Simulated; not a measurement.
# Effective band structure of C with a C vacancy, part 2 of 3

Aim: the bands of C with a C vacancy unfolded onto the small cell's zone, to see what the defect does to them.

DFT, r2SCAN, plane-wave PAW, default files, scalar-relativistic.

So far, gap on the path (eV): step 2 (the host crystal) 0.148.

## (4) Effective bands

The supercell folds the bands of 8 small cells together. Projecting each state on the small cell's wave vectors undoes that and gives the initial-state part of what angle-resolved photoemission maps, without matrix elements.

File input.yaml:

```yaml
crystal:
  lattice:
    - [0.0, 4.2540162426, 0.0]
    - [-4.9121148456, 1.4180054142, -3.3470114498]
    - [-4.9121148456, -1.4180054142, 3.3470114498]
  atoms:
    - { symbol: C, position: [0.1601748135, 0.5047417974, 1.005229091] }
    - { symbol: C, position: [0.6716944925, 0.6261812742, 0.1257607197] }
    - { symbol: C, position: [0.1601748135, 0.244770909, 0.7452582026] }
    - { symbol: C, position: [0.6521281631, 0.3759865966, 0.8740134034] }
    - { symbol: C, position: [0.1697344361, 0.0003768268, 0.499622775] }
    - { symbol: C, position: [0.6716944925, 0.1242392803, 0.6238187258] }
    - { symbol: C, position: [0.1697344361, 0.750377225, 0.2496231732] }
    - { symbol: C, position: [0.6695977896, 0.8757258296, 0.3742741704] }
    - { symbol: C, position: [0.8278579803, 0.4965248265, -0.0035602261] }
    - { symbol: C, position: [0.3361458804, 0.622924078, 0.1225667146] }
    - { symbol: C, position: [0.8278579803, 0.2535602261, 0.7534751735] }
    - { symbol: C, position: [0.8365984448, 1.0007957012, 0.5001128634] }
    - { symbol: C, position: [0.3361458804, 0.1274332854, 0.627075922] }
    - { symbol: C, position: [0.8365984448, 0.7498871366, 0.2492042988] }
    - { symbol: C, position: [0.3378619522, 0.8754750075, 0.3745249925] }
kpoints:
  mp_grid: { grid: [8, 6, 6] }
scf:
  occupations: { method: fermi_dirac, width: 0.05 }
  n_extra_bands: 17
hamiltonian:
  xc: r2scan
  pseudopotentials: { kind: paw }
output:
  forces: true
  stress: true
  dos:
    projected: true
    de: 0.05
    e_range: [-30, 12]
    method: { smearing: { sigma: 0.1, scheme: gaussian } }
  eigenstates:
    kpoints:
      - [0.0, 0.0, 0.0]
      - [0.0, -0.08333333, 0.08333333]
      - [0.0, -0.16666667, 0.16666667]
      - [0.0, -0.25, 0.25]
      - [0.0, -0.33333333, 0.33333333]
      - [0.0, -0.41666667, 0.41666667]
      # [... 38 more points ...]
      - [-0.38621825, 0.46207275, 0.38621825]
      - [-0.5, 0.5, -0.5]
    e_range: [-9.0, 4.0]
    unfold: { supercell_matrix: [[1, 1, -2], [-2, 2, -1], [-2, 2, 1]] }
```

Run with:

```sh
dft run input.yaml --threads 4 --pin off --max-ram 12288MiB --backend cpu --events-out ev --progress --plain --runs-dir out
```

Numbers of over 12 decimals in the logs are rounded to 6 here.

Log:

```text
[...]
Crystal: 15 atoms, lattice volume = 139.880 Å³
Basis set: ecut = 500 eV, 3513 PW (Γ), exchange–correlation on 128×180×180 points (64 copies of the dense FFT grid, shifted against one another)
Bands: 47, of which v1, the nominal top of the filled ones, is band 30 counted from 1 (29 counted from 0)
Symmetry: 2 space group operations
[...]
k-points: 89 of 288 (time reversal used)
[...]
SCF iter   1: F=—  HF=-3766.248673 eV  |F-HF|=—  |Δ(HF+E_count)|=         —  Δρ=1.51e-2  dr2=2.92e-1  dr2_τ=2.71e0  ethr=1.77e-3  ⟨swp⟩=6.5  Hψ=19588  notcnv=0  defer=362
[...]
SCF iter   9: F=-3766.462346 eV  HF=-3766.462346 eV  |F-HF|=2.18e-9  |Δ(HF+E_count)|=   6.35e-8  Δρ=2.38e-6  dr2=1.13e-8  dr2_τ=1.00e-9  ethr=1.67e-10  ⟨swp⟩=16.6  Hψ=25561  notcnv=0
SCF 1 converged in 9 iterations: F = -3766.462346 eV  dr2 = 1.13e-8
[...]
NSCF: frozen V_eff on 46 k-points
SCF converged after 9 iterations
Free energy (F): -3766.462346 eV
[...]
Internal energy: -3766.433185 eV  (E = F + TS)
E sigma→0 (E₀):  -3766.447766 eV
Entropy (-TS):   -0.029161 eV (-1.944 meV/atom)
Fermi energy:    6.172574 eV
[...]
--- Forces (eV/Å), atoms counted from 1 ---
  atom   1  C      0.00184209     0.00071519    -0.00235639
  atom   2  C     -0.00065718     0.00597783     0.00068033
  atom   3  C     -0.00184209     0.00071519    -0.00235639
  atom   4  C     -0.00000000    -0.00200278     0.00922993
  atom   5  C     -0.00746832     0.00210777    -0.00109020
  atom   6  C      0.00065718     0.00597783     0.00068033
  atom   7  C      0.00746832     0.00210777    -0.00109020
  atom   8  C     -0.00000000    -0.00755931     0.00110297
  atom   9  C     -0.01862180    -0.00689545    -0.00213207
  atom  10  C     -0.00498952     0.00038467     0.00066336
  atom  11  C      0.01862180    -0.00689545    -0.00213207
  atom  12  C      0.00412048     0.00071978     0.00033714
  atom  13  C      0.00498952     0.00038467     0.00066336
  atom  14  C     -0.00412048     0.00071978     0.00033714
  atom  15  C      0.00000000     0.00357808    -0.00253783
  max |Σ_I F_I| component: 3.56e-5 eV/Å
--- Stress (GPa, compression-positive) ---
       -2.467469      -0.000000       0.000000
       -0.000000     -15.044684      -0.008540
        0.000000      -0.008540       1.491757
  P = ⅓ Tr σ = -5.3401 GPa (-53.401 kbar)
--- Band table (eV; the first three rows and the last of 89) ---
  k-point 0: bands = [... 26 lower, 4.2044, 4.7210, 5.5236, 6.4612, 6.7835, 7.0859, 7.3142, 7.6426, ... 13 higher]
  k-point 1: bands = [... 26 lower, 3.9136, 4.8945, 5.4507, 6.4590, 6.7695, 7.0294, 7.1885, 7.8229, ... 13 higher]
  k-point 2: bands = [... 26 lower, 3.9553, 4.7561, 5.5359, 6.3519, 6.7608, 6.9102, 7.0746, 7.9792, ... 13 higher]
  k-point 88: bands = [... 26 lower, 2.1131, 2.7261, 3.4430, 5.3199, 6.1940, 6.4268, 7.8901, 8.9672, ... 13 higher]
```

Elapsed: 32 s, on 4 threads of Intel Xeon Platinum 8488C (Sapphire Rapids), shared host; peak memory 1.1 GiB.

This step gave:

```
pressure                                       : -5.340 GPa
zero of energy                                 : Fermi level
share of occupied states in no projected shell : 0.0051 of the occupied states in the window
DOS at the Fermi level                         : 3.522 states/eV/cell
```

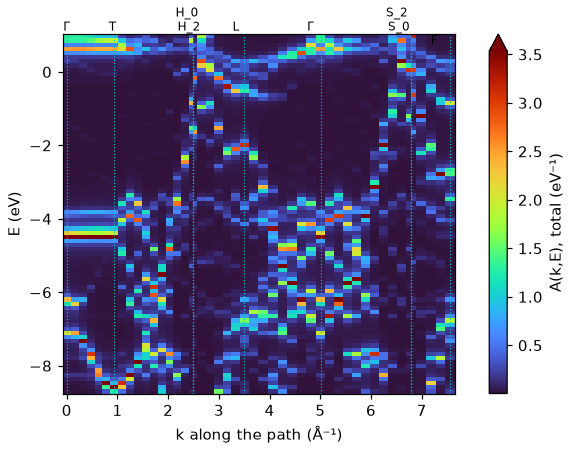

A(k,E), total over k along the path and E. Zero: Fermi level.

Peaks of A(k,E) at the labelled points: for each region the eleven nearest the zero at most, each over 6 % of that point's highest, less those above the energy where the solved bands run out; weight and spread sum the levels within three half widths or 0.3 eV, so near peaks share levels. Peaks of the spectral function, the first 40 of 59 rows:

| point | weight on | E (eV) | A (1/eV) | weight near the peak | rms spread of levels (eV) |
| --- | --- | --- | --- | --- | --- |
| Γ | total | -7.12 | 2.319 | 0.374 | 0 |
| Γ | total | -6.24 | 3.693 | 0.582 | 0 |
| Γ | total | -4.5 | 3.597 | 0.908 | 0.077 |
| Γ | total | -4.34 | 2.71 | 0.908 | 0.077 |
| Γ | total | -3.86 | 1.023 | 0.157 | 0 |
| Γ | total | 0.3 | 0.241 | 0.025 | 0 |
| Γ | total | 0.62 | 2.711 | 0.863 | 0.151 |
| Γ | total | 0.92 | 2.81 | 0.454 | 0.044 |
| T | total | -8.6 | 6.135 | 0.995 | 0.052 |
| T | total | -8.32 | 0.383 | 0.995 | 0.052 |
| T | total | -4.5 | 3.494 | 0.912 | 0.076 |
| T | total | -4.34 | 2.767 | 0.912 | 0.076 |
| T | total | -3.84 | 1.017 | 0.154 | 0 |
| T | total | 0.6 | 2.866 | 0.882 | 0.144 |
| T | total | 0.9 | 2.827 | 0.882 | 0.144 |
| H_2 | total | -5.28 | 0.38 | 0.065 | 0.04 |
| H_2 | total | -3.4 | 0.357 | 0.057 | 0 |
| H_2 | total | -2.1 | 0.307 | 0.044 | 0 |
| H_2 | total | -1.58 | 2.267 | 0.363 | 0 |
| H_2 | total | -0.82 | 3.201 | 0.501 | 0 |
| H_2 | total | 0.6 | 0.7 | 0.432 | 0.117 |
| H_2 | total | 0.86 | 1.958 | 0.432 | 0.117 |
| H_0 | total | -3.6 | 0.402 | 0.079 | 0.069 |
| H_0 | total | -1.62 | 3.605 | 0.575 | 0 |
| H_0 | total | -0.18 | 2.819 | 0.446 | 0 |
| H_0 | total | 0.56 | 0.308 | 0.094 | 0.099 |
| H_0 | total | 0.76 | 0.36 | 0.094 | 0.099 |
| L | total | -6.82 | 1.837 | 0.517 | 0.054 |
| L | total | -6.72 | 2.035 | 0.517 | 0.054 |
| L | total | -6.2 | 0.749 | 0.117 | 0 |
| L | total | -4.14 | 0.495 | 0.076 | 0 |
| L | total | -3.66 | 0.987 | 0.157 | 0 |
| L | total | -2 | 3.116 | 0.497 | 0 |
| L | total | -0.46 | 2.448 | 0.382 | 0 |
| L | total | 0.02 | 0.518 | 0.201 | 0.105 |
| L | total | 0.24 | 0.869 | 0.201 | 0.105 |
| S_0 | total | -4.82 | 0.274 | 0.046 | 0.017 |
| S_0 | total | -3.64 | 0.384 | 0.059 | 0 |
| S_0 | total | -1.24 | 2.616 | 0.418 | 0 |
| S_0 | total | 0.1 | 4.334 | 0.692 | 0 |

The DOS has structure finer than the step of the table below, so its rows give means over 2 eV, whole bins alone (the curve runs from -22.4 to 9.22 eV). Peaks (eV: height): total -7.3: 6.31, -6.7: 8.06, -6.2: 6.97, -5.9: 6.79, 0.3: 6.68, 8.3: 7.02, 9.0: 8.21; C 2p -8.0: 5.45, -7.3: 5.84, -6.7: 7.58, -6.2: 6.64, -5.9: 6.60, -5.0: 5.71, -4.1: 5.08; C 2s -20.4: 2.30, -19.6: 2.89, -18.1: 2.17, -17.1: 2.25, -16.5: 2.10, -15.9: 2.14, 8.4: 2.59.

DOS against E, zero at the Fermi level; means over each step; values in states/eV/cell:

| E (eV) | total | C 2p | C 2s |
| --- | --- | --- | --- |
| -20 | 1.70 | 0.302 | 1.37 |
| -18 | 2.40 | 0.835 | 1.52 |
| -16 | 2.40 | 1.03 | 1.35 |
| -14 | 1.88 | 1.05 | 0.812 |
| -12 | 2.54 | 1.70 | 0.810 |
| -10 | 2.55 | 2.05 | 0.475 |
| -8 | 4.04 | 3.64 | 0.355 |
| -6 | 5.31 | 5.08 | 0.186 |
| -4 | 4.08 | 3.95 | 0.112 |
| -2 | 1.99 | 1.98 | 7.8e-4 |
| 0 | 3.18 | 2.71 | 0.418 |
| 2 | 1.87 | 1.80 | 0.00265 |
| 4 | 1.67 | 1.58 | 4.2e-4 |
| 6 | 1.93 | 1.32 | 0.00374 |
| 8 | 4.01 | 1.71 | 0.927 |

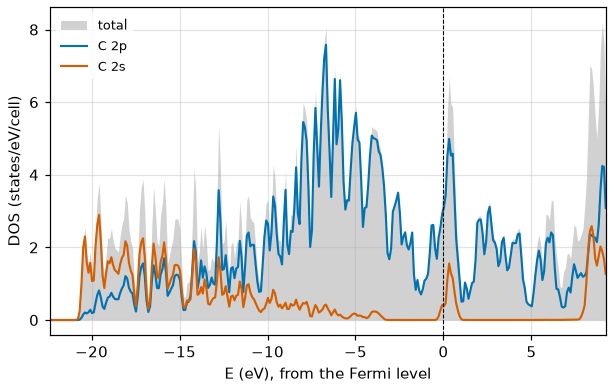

DOS against E.

Simulated valence spectra by photon energy, shown to 13 eV, since a deeper line would dwarf them at some energies; the 100 % can be that line's tail at the edge; this run's widths, added to any smearing of the DOS itself: Gaussian 0.2 eV, Lorentzian 0.2 eV. Table of intensity by binding energy, zero at the Fermi level; values in % of the maximum within 13 eV:

| binding energy (eV) | 21.2 eV | 100 eV | 150 eV | 1486.7 eV | 5950 eV |
| --- | --- | --- | --- | --- | --- |
| 0 | 21.6 | 23.9 | 25.3 | 13.4 | 12.4 |
| 2 | 33.9 | 30.2 | 27.9 | 3.17 | 1.17 |
| 4 | 75.2 | 72.9 | 71.6 | 21.9 | 17.8 |
| 6 | 86.1 | 82.1 | 79.7 | 21.5 | 16.8 |
| 8 | 71.4 | 77.7 | 81.3 | 40.9 | 37.5 |
| 10 | 39.5 | 53.1 | 60.9 | 46.1 | 44.7 |
| 12 | - | 45.6 | 57.7 | 58.3 | 58.2 |

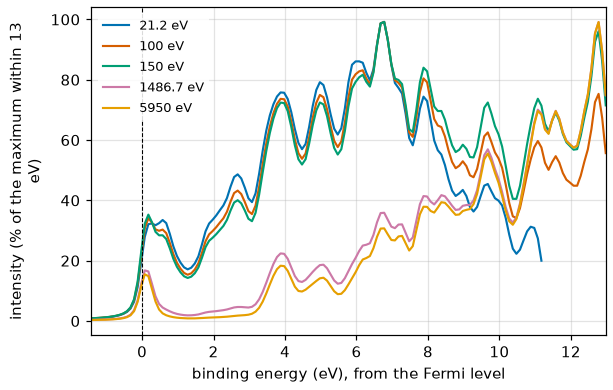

Intensity against binding energy.

Maxima picked by a test of local sharpness, so broad peaks and shoulders can be missing; peaks within 0.45 eV of a curve's cut are left out. Valence peaks, by row, the first 40 of 67 rows:

| photon energy (eV) | binding energy (eV) | height (% of the maximum within 13 eV) | main shell | its share (%) |
| --- | --- | --- | --- | --- |
| 21.2 | 9.65 | 45.77 | C 2p | 94.18 |
| 21.2 | 8.95 | 43.5 | C 2p | 96.05 |
| 21.2 | 7.9 | 74.76 | C 2p | 97.58 |
| 21.2 | 6.75 | 100 | C 2p | 98.56 |
| 21.2 | 6.1 | 86.19 | C 2p | 99 |
| 21.2 | 5.95 | 86.14 | C 2p | 99.2 |
| 21.2 | 5 | 79.42 | C 2p | 99.2 |
| 21.2 | 3.9 | 75.96 | C 2p | 98.89 |
| 21.2 | 2.65 | 48.72 | C 2p | 99.92 |
| 21.2 | 0.6 | 33.59 | C 2p | 99.76 |
| 21.2 | 0.25 | 32.55 | C 2p | 98.28 |
| 100 | 19.6 | 91.63 | C 2s | 90.94 |
| 100 | 18.9 | 70.73 | C 2s | 86.99 |
| 100 | 18.05 | 84.72 | C 2s | 83.6 |
| 100 | 17.15 | 83.89 | C 2s | 80.43 |
| 100 | 16.4 | 76.63 | C 2s | 79.32 |
| 100 | 15.9 | 82.96 | C 2s | 78.02 |
| 100 | 15.2 | 69.43 | C 2s | 77.31 |
| 100 | 14.15 | 71.11 | C 2s | 70.5 |
| 100 | 12.75 | 76.06 | C 2s | 58.46 |
| 100 | 7.9 | 80.87 | C 2p | 79.55 |
| 100 | 6.75 | 100 | C 2p | 86.83 |
| 100 | 6.15 | 83.42 | C 2p | 89.96 |
| 100 | 5 | 75.23 | C 2p | 92.24 |
| 100 | 3.9 | 73.87 | C 2p | 89.55 |
| 150 | 20.35 | 98.02 | C 2s | 97.36 |
| 150 | 19.6 | 135 | C 2s | 94.34 |
| 150 | 18.9 | 102.5 | C 2s | 91.74 |
| 150 | 18.05 | 121 | C 2s | 89.44 |
| 150 | 17.15 | 118.2 | C 2s | 87.23 |
| 150 | 16.4 | 107.5 | C 2s | 86.44 |
| 150 | 15.9 | 115.7 | C 2s | 85.5 |
| 150 | 15.2 | 96.53 | C 2s | 84.99 |
| 150 | 14.15 | 95.92 | C 2s | 79.89 |
| 150 | 12.75 | 97.03 | C 2s | 70.04 |
| 150 | 11.1 | 73.9 | C 2s | 64.37 |
| 150 | 7.9 | 84.46 | C 2p | 70.07 |
| 150 | 6.75 | 100 | C 2p | 79.87 |
| 150 | 6.15 | 81.83 | C 2p | 84.35 |
| 1487 | 20.35 | 136.9 | C 2s | 99.82 |

The intensity has structure finer than the step of the table below, so its rows give means over 2 eV, whole bins alone (the curve runs from -22.4 to 1.43 eV). Peaks (eV: height): C K -6.7: 99.9; C K, E along x -6.7: 107; C K, E along y -12.7: 51.2, -6.9: 106, -4.0: 72.1; C K, E along z -2.7: 143, -0.6: 89.8.

Shapes are the site's partial DOS without matrix elements, which overweights lines from ligand s bands. Table of intensity by emission energy less the core level's binding energy, zero at the Fermi level; means over each step; values in % of the unpolarised maximum:

| emission energy less the core level's binding energy (eV) | C K | C K, E along x | C K, E along y | C K, E along z |
| --- | --- | --- | --- | --- |
| -20 | 5.77 | 8.33 | 8.75 | 0.223 |
| -18 | 14.5 | 21.6 | 21.7 | 0.139 |
| -16 | 18.6 | 28.2 | 27.6 | 0.120 |
| -14 | 21.2 | 31.5 | 32.0 | 0.159 |
| -12 | 29.7 | 43.2 | 45.5 | 0.267 |
| -10 | 38.2 | 56.0 | 57.5 | 0.974 |
| -8 | 67.9 | 80.8 | 81.9 | 41.2 |
| -6 | 89.7 | 87.6 | 78.5 | 103 |
| -4 | 71.9 | 43.2 | 51.6 | 121 |
| -2 | 37.0 | 1.70 | 1.61 | 108 |
| 0 | 18.5 | 6.17 | 2.81 | 45.6 |

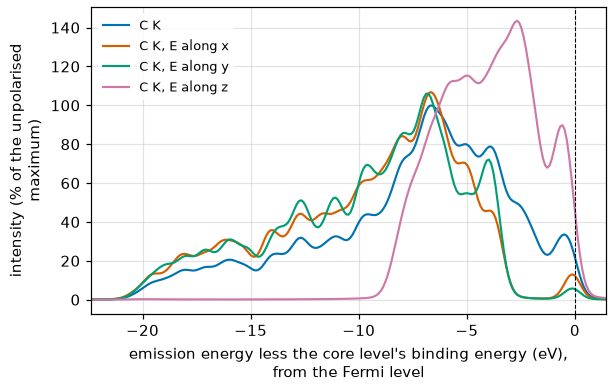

Intensity against emission energy less the core level's binding energy.

Shapes are the site's partial DOS without matrix elements, which overweights lines from ligand s bands. Emission peaks, by row:

| line | energy (eV) | height (%) |
| --- | --- | --- |
| C K | -16 | 20.6 |
| C K | -12.7 | 31.89 |
| C K | -11.05 | 32.63 |
| C K | -9.6 | 43.97 |
| C K | -6.65 | 100 |
| C K | -5.05 | 80.05 |
| C K | -3.9 | 78.88 |
| C K | -0.5 | 33.61 |
| C K, E along x | -18.05 | 23.6 |
| C K, E along x | -16.1 | 30.86 |
| C K, E along x | -14 | 35.85 |
| C K, E along x | -12.7 | 44.29 |
| C K, E along x | -8 | 84.24 |
| C K, E along x | -6.65 | 106.9 |
| C K, E along x | -5.15 | 70.58 |
| C K, E along x | -0.15 | 13.02 |
| C K, E along y | -15.95 | 31.04 |
| C K, E along y | -12.7 | 51.17 |
| C K, E along y | -11.1 | 52.59 |
| C K, E along y | -9.6 | 69.47 |
| C K, E along y | -7.9 | 85.9 |
| C K, E along y | -6.85 | 106.2 |
| C K, E along y | -5 | 54.79 |
| C K, E along y | -4 | 72.25 |
| C K, E along z | -5 | 115.4 |
| C K, E along z | -2.7 | 143.5 |
| C K, E along z | -0.6 | 89.99 |

Recipe: projected DOS times atomic cross section and asymmetry factor (linear light, 0° from the polarisation), occupied states only, Fermi edge at 77 K, a Lorentzian width of 0.2 eV growing by 0 eV per eV of binding energy, and a resolution of 0.2 eV. Curves are cut 10 eV under the photon energy, above any shell that the free atom's threshold puts out of reach, or at the lower edge of the window: 11.2 eV at 21.2 eV, 22.4 eV at 100 eV, 22.4 eV at 150 eV, 22.4 eV at 1486.7 eV and 22.4 eV at 5950 eV. Matrix elements of the solid and inelastic losses aren't modelled, nor non-dipole terms, which matter above 3 keV.

Share of each shell in the spectrum's area (%), by photon energy:

| shell | 21.2 eV | 100 eV | 150 eV | 1486.7 eV | 5950 eV |
| --- | --- | --- | --- | --- | --- |
| C 2s | 1.9 | 46.6 | 59.2 | 95.7 | 99.1 |
| C 2p | 98.1 | 53.4 | 40.8 | 4.3 | 0.9 |

States with weight above 0.08 nearest the zero at Γ of the zone, within the window kept, -9.0 to 1.0 eV (levels that the program groups as degenerate share a row):

| E (eV) | weight, total |
| --- | --- |
| -7.13 | 0.37 |
| -6.24 | 0.58 |
| -4.50 | 0.53 |
| -4.34 | 0.38 |
| -3.85 | 0.16 |
| 0.61 | 0.43 |
| 0.91 | 0.44 |

States with weight above 0.08 nearest the zero at T of the zone, within the window kept, -9.0 to 1.0 eV (levels that the program groups as degenerate share a row):

| E (eV) | weight, total |
| --- | --- |
| -8.60 | 0.96 |
| -4.49 | 0.53 |
| -4.34 | 0.38 |
| -3.85 | 0.15 |
| 0.61 | 0.44 |
| 0.89 | 0.44 |

States with weight above 0.08 nearest the zero at H2 of the zone, within the window kept, -9.0 to 1.0 eV (levels that the program groups as degenerate share a row):

| E (eV) | weight, total |
| --- | --- |
| -1.57 | 0.36 |
| -0.82 | 0.50 |
| 0.59 | 0.09 |
| 0.86 | 0.30 |

States with weight above 0.08 nearest the zero at H0 of the zone, within the window kept, -9.0 to 1.0 eV (levels that the program groups as degenerate share a row):

| E (eV) | weight, total |
| --- | --- |
| -1.61 | 0.57 |
| -0.17 | 0.45 |

The largest force component on a free atom is 0.019 eV/Å, so the atoms are at rest for these settings too. At the Fermi level the DOS is 3.52 states/eV a cell, and on the broadened curves C 2p holds 87 % of the total there.

(Part 2 of 3 ends here.)

[Logs are printed without paths, hosts, clocks, repeated set-up lines and the standing remarks that a program may print on its own settings, such as how far it seeks lower states.]

[Hosts, paths, dates, database ids (printed as entryN), source tags and the programs' standing remarks are cut or masked in the printed files.]

[Maps of the electrostatic potential energy from the program leave out the sawtooth potential of an applied field or a dipole correction, so their vacuum need not be flat; work functions include it.]
